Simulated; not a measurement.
# MoS2F (slab): what the fields show

```yaml
crystal:
  lattice:
    - [3.13466, 0.00000, 0.00000]
    - [-1.56733, 2.71469, 0.00000]
    - [0.00000, 0.00000, 20.21879]
  atoms:
    - { symbol: S, position: [0.00000, 0.00000, 0.19784] }
    - { symbol: Mo, position: [0.66667, 0.33333, 0.27743] }
    - { symbol: S, position: [0.33333, 0.66667, 0.35703] }
    - { symbol: F, position: [0.66667, 0.33333, 0.48909] }
```

A point of a scan over the structure, not its minimum; not relaxed (largest force 0.4 eV/Å); PAW files of the earlier set (soft_1); spin-polarised.

Computed with DFT PBE+D3(BJ), scalar-relativistic, plane waves, PAW.

The density is the valence pseudo-density of a PAW calculation; it isn't the true density close to the nuclei.

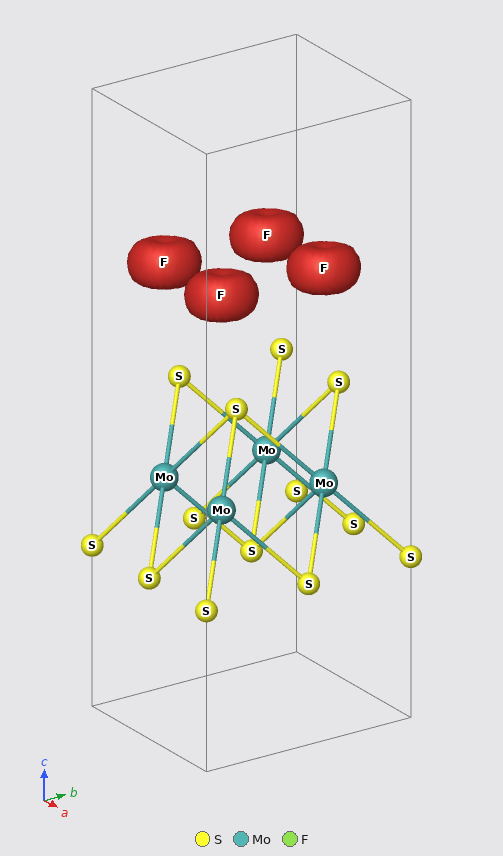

Figure 1. Isosurfaces of the magnetisation density (up minus down) at +0.15 (red) and −0.15 e/Å³ (blue), seen slightly off an axis. Sticks mark near contacts.

Where is the spin, and how is it ordered?

Answer. The spin density sits on F: +0.8 μB in one cell of 4 atoms: a single local moment. The cell of the calculation (4 atoms) carries 0.8 μB of net spin moment. Only one sign reaches the isovalue.

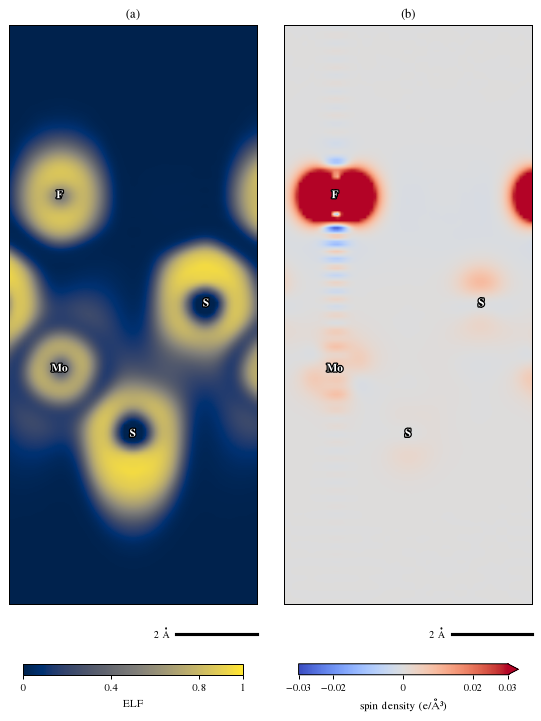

Figure 2. (a) ELF; (b) spin density (up minus down) on the (110) plane of the calculation cell, a cut from vacuum to vacuum.

What do the fields say about this system?

Answer.
- The section cuts through S, Mo and F sites.
- Mo–S (2.42 Å): the ELF peaks at about 0.85 in the valence shell of S, 0.8 Å from its nucleus, and is about 0.40 at the midpoint.
- The features right at Mo lie inside the PAW spheres, where the map follows smoothed inner orbitals and isn't to be read closely.

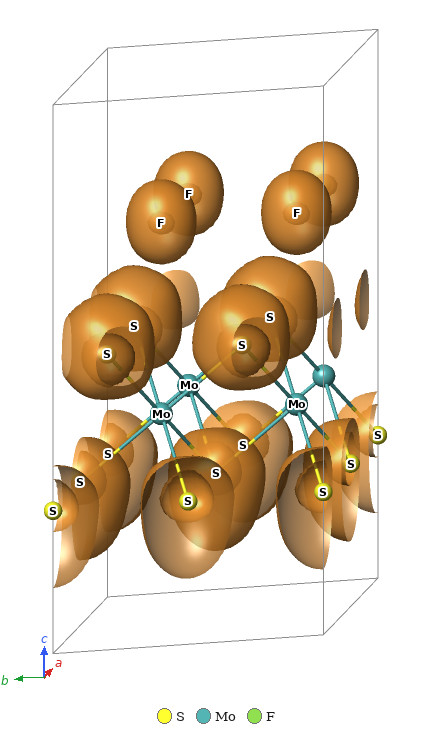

Figure 3. Isosurface of the electron localisation function at 0.7 (orange), seen at an oblique angle. Core shells and regions of very low density are left out. Sticks mark near contacts.

Describe the localisation domains.

Answer. The ELF exceeds this value in one region wrapped around F (its valence shell) and two regions wrapped around S (the valence shell of each), counted in one cell of 4 atoms. Counts are for one cell; the picture repeats the cell along the surface.


 F–F (3.13 Å): the ELF is about 0 at the midpoint (no shared electron pair shows on this line).

Does the calculation make it a metal, or give it a gap?

Answer. It is metallic or semimetallic at this level of theory: no gap opens.

Timing: the PBE+D3(BJ) single point behind this (4 atoms in its input) took 43 s of wall time on one thread of AMD EPYC 7571, with a peak memory of 0.47 GiB. Launch command: `dft run input.yaml --threads 1 --pin off --max-ram 3072MiB --backend cpu --events-out ev --progress --plain --runs-dir out`. The host was shared, so the time is rough. The program was a development build.
